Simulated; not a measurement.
# Moving the knobs of a GW run on InSe (layers cut from the bulk crystal)

A base run on InSe (layers cut from the bulk crystal), then changed inputs.

Main program and level: unnamed code; G0W0 on PBE, plane waves, PAW.

### 1. The starting structure

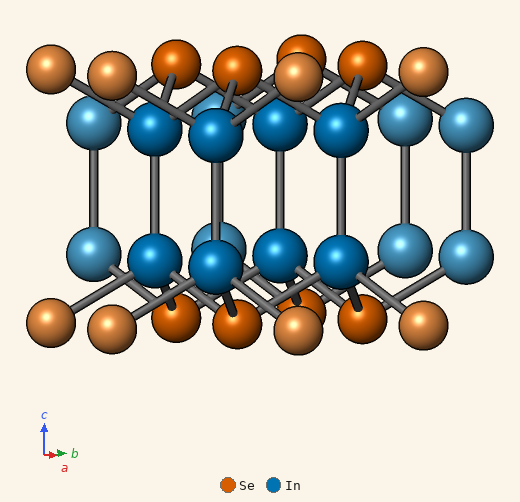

The starting structure, seen from the side, with the c axis up (selenium orange, indium blue). 2×2×1 cells are drawn. Some periodic images of atoms are drawn too.

The cell holds 4 atoms: 2 Se and 2 In. Cell: a = 4.028 Å, b = 4.028 Å, c = 34.000 Å, α = 90.0°, β = 90.0°, γ = 120.0°. It derives from InSe. Vacuum lies along c.

The structure was relaxed with PBE-D3(BJ). The runs that relaxed it are not among those shown. The default PAW set here is soft_1. Its files were made with PBE. The Coulomb interaction is cut off across the vacuum.

### 2. The base run: 6×6×1 mesh, 360 empty bands, screening to 48 eV

G0W0 replaces the xc potential by the self-energy, built once from these orbitals. Only a window of levels is corrected, while the sums run over the empty bands that the input names.

Contents of input.yaml:

```yaml
crystal:
  lattice:
    - [4.0283038166, 0.0, 0.0]
    - [-2.0141519083, 3.4886134394, 0.0]
    - [0.0, 0.0, 34.0]
  atoms:
    - { symbol: Se, position: [0.3333333333, 0.6666666667, 0.4208363843] }
    - { symbol: In, position: [0.6666666667, 0.3333333333, 0.4589065086] }
    - { symbol: In, position: [0.6666666667, 0.3333333333, 0.5410934914] }
    - { symbol: Se, position: [0.3333333333, 0.6666666667, 0.5791636157] }
  periodic: [true, true, false]
kpoints:
  mp_grid: { grid: [6, 6, 1] }
hamiltonian:
  xc: pbe
  pseudopotentials: { kind: paw, paw: { folder: "./paw" } }
scf:
  occupations: { method: fixed }
gw:
  n_empty_bands: 360
  ecut_chi: 48.0
  qp_bands: [v2, c2]
  qp_kpoints: band_edges
  screening: { model: contour_deformation }
```

Command:

```sh
dft run input.yaml --threads 3 --pin off --max-ram 92160MiB --backend cuda --events-out ev --progress --plain --runs-dir out --devices 1 --max-vram 13GiB
```

Numbers of over 12 decimals in the logs are rounded to 6 here.

What it wrote:

```text
GPUs: using 1 of 1 available (devices: 1).
Engine: dft, x86_64-unknown-linux-gnu
Pseudopotentials: kind: paw
Pseudopotential: Se, paw, valence charge 16, recommended cutoff 420 eV (normal), <dir>
Pseudopotential: In, paw, valence charge 13, recommended cutoff 420 eV (normal), <dir>
Functional definition: PBE
  parameter kappa = 0.804
  parameter beta = 0.066725
  exchange = pbe_x(kappa = kappa, mu = beta*pi^2/3)
  correlation = pbe_c(beta = beta)
device memory: the entry about to start is reckoned to put 4.3 GiB on a device that reports 71.0 GiB free (of which the cap on the GPU budget leaves the run 13.0 GiB)
GPU FFT provider: cuFFT
GPU libraries: cuBLAS 13.8.2, cuFFT 12.4.0, cuSOLVER 12.3.4
Crystal: 4 atoms, lattice volume = 477.809 Å³
Basis set: ecut = 420 eV, 9353 PW (Γ)
Bands: 35, of which v1, the nominal top of the filled ones, is band 29 counted from 1 (28 counted from 0)
Symmetry: 12 space group operations
Space group: P-6m2 (ITA 187), of the structure as read, at distance tolerance 7.8e-5 Å
k-points: 7 of 36 (time reversal used)
Non-local potential: Se, projectors of the file, l = 0: 2, l = 1: 2, l = 2: 3, l = 3: 1
Non-local potential: In, projectors of the file, l = 0: 2, l = 1: 2, l = 2: 2, l = 3: 1
PAW form: soft (Blöchl's): semilocal exchange-correlation on the pseudo side does not see the compensation charge
PAW one-centre angular grid: Se, 590 points (default); XC on 64 Gauss nodes
PAW one-centre angular grid: In, 590 points (default); XC on 64 Gauss nodes
Initial density: superposition of atomic densities (neutral atoms: chi_scale 0, normalization atom)
Initial wavefunctions: pseudopotential atomic-orbital guess
GPU buffer pool allocated for 174960 grid points (all kernels)
GPU transforms: local potential and band sums: pruned to the plane-wave sphere, on 27×27×225
Functional: x = pbe(κ = 0.804, μ = 0.219515), c = pbe(β = 0.066725)
SCF iter   1: F=—  HF=-22136.543488 eV  |F-HF|=—  |Δ(HF+E_count)|=         —  Δρ=1.45e-2  dr2=1.99e0  ethr=3.10e-3  ⟨swp⟩=6.7  Hψ=1002  notcnv=0  defer=28
preconditioner: auto → Resta (q_TF=auto, 1.920 Å⁻¹)  ε∞=1.6  [insulator: Δε(μ)=1.709 eV  Ē_g=13.578 eV  n_scr=62 (ndim 8)  ℏωp=10.5 eV  f_vac=0.731  ε∞_Penn≈1.6  vacuum switching on, ρ_ref=1.3e-2 e/Å³]
SCF iter   2: F=—  HF=-22136.185367 eV  |F-HF|=—  |Δ(HF+E_count)|=   3.58e-1  Δρ=7.78e-3  dr2=7.55e-1  ethr=3.10e-3  ⟨swp⟩=4.4  Hψ=520  notcnv=0  defer=28
SCF iter   3: F=—  HF=-22136.086067 eV  |F-HF|=—  |Δ(HF+E_count)|=   9.93e-2  Δρ=4.48e-3  dr2=1.40e-1  ethr=1.30e-3  ⟨swp⟩=3.7  Hψ=391  notcnv=0  defer=28
SCF iter   4: F=—  HF=-22136.078877 eV  |F-HF|=—  |Δ(HF+E_count)|=   7.19e-3  Δρ=1.86e-3  dr2=2.18e-2  ethr=2.41e-4  ⟨swp⟩=3.0  Hψ=363  notcnv=0  defer=28
[...]
E_nonlocal   = -54.362648
  E_hartree    = 67624.888013
  E_xc         = -455.128220
  E_vxc        = -358.158423  (∫ρ·V_xc dr)
  E_paw        = -12679.379173  (= ΣΔE_a)
  E_vpaw       = -931.650821  (= ΣTr[D̂ρ^β])
  E_aug_tail   = -0.000450  (compensation charges beyond the density's cutoff)
  E_ewald      = 58967.995719
  E_smearing   = -0.000000  (= −TS)
  E_closure    = -0.000000  (closes the sum)
  Σ components = -22136.077138   (vs F -22136.077138, Δ=0.00e0)
--- Band table (eV; the first three rows and the last of 7) ---
  k-point 0: bands = [... 25 lower, -6.4381, -6.3645, -6.3645, -6.0585, -4.3655, -3.1481, -0.9146 (-0.9146°), -0.9146 (-0.9146°), ... 2 higher]
  k-point 1: bands = [... 25 lower, -7.3830, -6.7432, -6.6353, -5.9899, -3.4512, -2.4828, -1.5790 (-1.5790°), -0.7131 (-0.7131°), ... 2 higher]
  k-point 2: bands = [... 25 lower, -7.6800, -7.2545, -7.0965, -6.3293, -3.4730, -3.3496, -1.4471, -1.1608, ... 2 higher]
  k-point 6: bands = [... 25 lower, -8.7164, -7.7046, -7.2467, -7.0579, -3.4144, -2.8805, -1.9435, -0.9340, ... 2 higher]
  ° read free of the cell's end (the report's vacuum.weakly_bound_levels)
--- G₀W₀: contour deformation, 6 samples at zero and on the imaginary axis and 2 off it, 36 q-points, 360 empty bands' worth ---
  eigenvalues of the whole cell's RPA ε∞ on this k-mesh (on a slab, of 1 + 4πα/V) = 1.2071, 2.7545, 2.7545; static W/v taken at q = 0 is 0.541829
  gw.qp_kpoints: band_edges: 6 of 7 stored k-points solved, in 1 pass; an edge of the gap read off the rows below is read off those points alone
    valence top: of the k-points left out ik 5 came nearest to being solved in a further pass, in band 29 (counted from 1, as in the quasiparticle table): it holds the edge there only if its correction is more favourable than any solved in that band by at least 0.705 eV; those differ by 0.088 eV
    conduction bottom: of the k-points left out ik 5 came nearest to being solved in a further pass, in band 30 (counted from 1, as in the quasiparticle table): it holds the edge there only if its correction is more favourable than any solved in that band by at least 0.875 eV; those differ by 0.507 eV
    ik  band        ε_KS         Σx   Σc(E_QP)       V_xc       Z   E_QP_lin       E_QP  E_QP is
     0    28     -6.3645   -17.9251     1.8913   -15.6233  0.7405    -6.7794    -6.7749  root
     0    29     -6.0585   -15.2852     1.4619   -13.3027  0.7448    -6.5863    -6.5791  root
     0    30     -4.3655    -9.9168    -2.6523   -13.2535  0.7745    -3.6716    -3.6811  root
     0    31     -3.1481    -8.1370    -3.2844   -12.1132  0.7783    -2.4477    -2.4564  root
     1    28     -6.6353   -17.7103     1.9631   -15.3027  0.7374    -7.0854    -7.0798  root
     1    29     -5.9899   -15.5605     1.4631   -13.5883  0.7466    -6.5057    -6.4991  root
     1    30     -3.4512   -10.6603    -2.8796   -14.3525  0.7638    -2.6219    -2.6385  root
     1    31     -2.4828    -7.4190    -3.4375   -11.5024  0.7696    -1.8242    -1.8369  root
[...]
6    28     -7.2467   -16.8304     2.3577   -13.9286  0.7115    -7.8027    -7.7908  root
     6    29     -7.0579   -14.8617     1.4818   -12.7882  0.7482    -7.6594    -7.6496  root
     6    30     -3.4144    -6.9348    -2.9644   -10.3081  0.7740    -3.0016    -3.0055  root
     6    31     -2.8805   -10.4005    -3.2777   -14.5839  0.7611    -1.9512    -1.9748  root
[key lines of the parts left out:]
SCF converged after 9 iterations
Free energy (F): -22136.077138 eV
Fermi energy:    -5.989945 eV
```

Run time: 44 s. Hardware: 1 × NVIDIA H100 80GB HBM3 (shared by 6 runs) with 3 threads of AMD EPYC 7R13 (Zen 3), shared host; peak memory 1.8 GiB.

Numbers from this step:

```yaml
bands_summed: 389
plane_waves_in_the_screening_matrix: 351
q_points_in_the_mesh: 36
g0w0_gap_on_the_mesh: 2.818 eV
k_of_the_valence_top: 0, 0.1667, 0
k_of_the_conduction_bottom: 0, 0, 0
starting_gap_on_the_mesh: 1.624 eV
z_at_the_valence_top: 0.7466
z_at_the_conduction_bottom: 0.7745
least_direct_g0w0_gap_on_the_computed_points: 2.898 eV
```

The gap on the mesh goes from 1.62 eV to 2.82 eV, a correction of +1.19 eV. Between the two edge states, bare exchange in place of the xc potential would open the gap by 5.31 eV, and correlation takes back 4.12 eV.

### 3. Variant: frequency model

Edit input.yaml of step 2 so:

```diff
@@ -23,2 +23,2 @@
   qp_kpoints: band_edges
-  screening: { model: contour_deformation }
+  screening: { model: godby_needs }
```

What it wrote:

```text
GPUs: using 1 of 1 available (devices: 1).
[...]
GPU FFT provider: cuFFT
GPU libraries: cuBLAS 13.8.2, cuFFT 12.4.0, cuSOLVER 12.3.4
Crystal: 4 atoms, lattice volume = 477.809 Å³
Basis set: ecut = 420 eV, 9353 PW (Γ)
Bands: 35, of which v1, the nominal top of the filled ones, is band 29 counted from 1 (28 counted from 0)
Symmetry: 12 space group operations
[...]
k-points: 7 of 36 (time reversal used)
[...]
GPU buffer pool allocated for 174960 grid points (all kernels)
[...]
SCF iter   1: F=—  HF=-22136.543488 eV  |F-HF|=—  |Δ(HF+E_count)|=         —  Δρ=1.45e-2  dr2=1.99e0  ethr=3.10e-3  ⟨swp⟩=6.7  Hψ=1002  notcnv=0  defer=28
[...]
SCF iter   9: F=-22136.077138 eV  HF=-22136.077138 eV  |F-HF|=1.18e-9  |Δ(HF+E_count)|=   2.25e-8  Δρ=1.60e-6  dr2=1.55e-8  ethr=1.72e-10  ⟨swp⟩=18.6  Hψ=1330  notcnv=0
SCF 1 converged in 9 iterations: F = -22136.077138 eV  dr2 = 1.55e-8
[...]
NSCF: frozen V_eff on 7 k-points
[...]
G₀W₀ screening: q 1/7
[... further progress lines ...]
SCF converged after 9 iterations
Free energy (F): -22136.077138 eV
[...]
Internal energy: -22136.077138 eV  (E = F + TS)
E sigma→0 (E₀):  -22136.077138 eV
Fermi energy:    -5.989945 eV
[...]
--- Band table (eV; the first three rows and the last of 7) ---
  k-point 0: bands = [... 25 lower, -6.4381, -6.3645, -6.3645, -6.0585, -4.3655, -3.1481, -0.9146 (-0.9146°), -0.9146 (-0.9146°), ... 2 higher]
  k-point 1: bands = [... 25 lower, -7.3830, -6.7432, -6.6353, -5.9899, -3.4512, -2.4828, -1.5790 (-1.5790°), -0.7131 (-0.7131°), ... 2 higher]
  k-point 2: bands = [... 25 lower, -7.6800, -7.2545, -7.0965, -6.3293, -3.4730, -3.3496, -1.4471, -1.1608, ... 2 higher]
  k-point 6: bands = [... 25 lower, -8.7164, -7.7046, -7.2467, -7.0579, -3.4144, -2.8805, -1.9435, -0.9340, ... 2 higher]
  ° read free of the cell's end (the report's vacuum.weakly_bound_levels)
--- G₀W₀: ω_p = 27.1253 eV, 36 q-points, 360 empty bands' worth ---
[...]
GN-PPA: 1965416/4717005 pairs with Re ω̃² < 0 across q-mesh
[...]
0    28     -6.3645   -17.9251     1.8699   -15.6233  0.7818    -6.7980    -6.7964  root
     0    29     -6.0585   -15.2852     1.4022   -13.3027  0.7888    -6.6417    -6.6388  root
     0    30     -4.3655    -9.9168    -2.6184   -13.2535  0.8057    -3.6434    -3.6472  root
     0    31     -3.1481    -8.1370    -3.2903   -12.1132  0.8111    -2.4581    -2.4623  root
     1    28     -6.6353   -17.7103     1.9303   -15.3027  0.7809    -7.1147    -7.1126  root
     1    29     -5.9899   -15.5605     1.4053   -13.5883  0.7893    -6.5596    -6.5569  root
     1    30     -3.4512   -10.6603    -2.8149   -14.3525  0.7984    -2.5675    -2.5738  root
     1    31     -2.4828    -7.4190    -3.4298   -11.5024  0.8084    -1.8252    -1.8292  root
[...]
6    28     -7.2467   -16.8304     2.2701   -13.9286  0.7734    -7.8827    -7.8784  root
     6    29     -7.0579   -14.8617     1.3798   -12.7882  0.7924    -7.7556    -7.7516  root
     6    30     -3.4144    -6.9348    -2.9931   -10.3081  0.8104    -3.0329    -3.0342  root
     6    31     -2.8805   -10.4005    -3.1975   -14.5839  0.7982    -1.8856    -1.8945  root
```

Run time: 34 s. Hardware: 1 × NVIDIA H100 80GB HBM3 (shared by 6 runs) with 3 threads; peak memory 2.1 GiB; 41 s of CPU time.

The G0W0 gap on the mesh is 2.910 eV.

Against the base:

```tsv
setting	base	variant
frequency model	contour deformation	plasmon pole
```

```tsv
quantity	variant	base
starting gap on the mesh	1.624	1.624
G0W0 gap on the mesh	2.910	2.818
least direct G0W0 gap on the computed points	2.992	2.898
Z at the valence top	0.789	0.747
Z at the conduction bottom	0.806	0.774
```

### 4. Outcome

```
base            : 2.82 eV, 44 s
frequency model : 2.91 eV, 34 s
```

Frequency model: the gap moves by +0.09 eV. All runs here use a coarse mesh and modest cutoffs; they test settings and are not final values. The mesh in the plane is coarse for a sheet; gap and any exciton binding can still move on denser ones. The many-body steps are scalar-relativistic: spin-orbit coupling is not in them.

[Paths, hosts, dates, memory and timing lines, banners, echoed tables and standing remarks are left out of the program output.]

[Logs are printed without paths, hosts, clocks, repeated set-up lines and the standing remarks that a program may print on its own settings, such as how far it seeks lower states.]

[Runs of the session that timed out or met a known fault of the program may be left out.]

[Cells called generated may have been cut or substituted from an entry of the Crystallography Open Database or the Materials Project.]

[Hosts, paths, dates, database ids (printed as entryN), source tags and the programs' standing remarks are cut or masked in the printed files.]
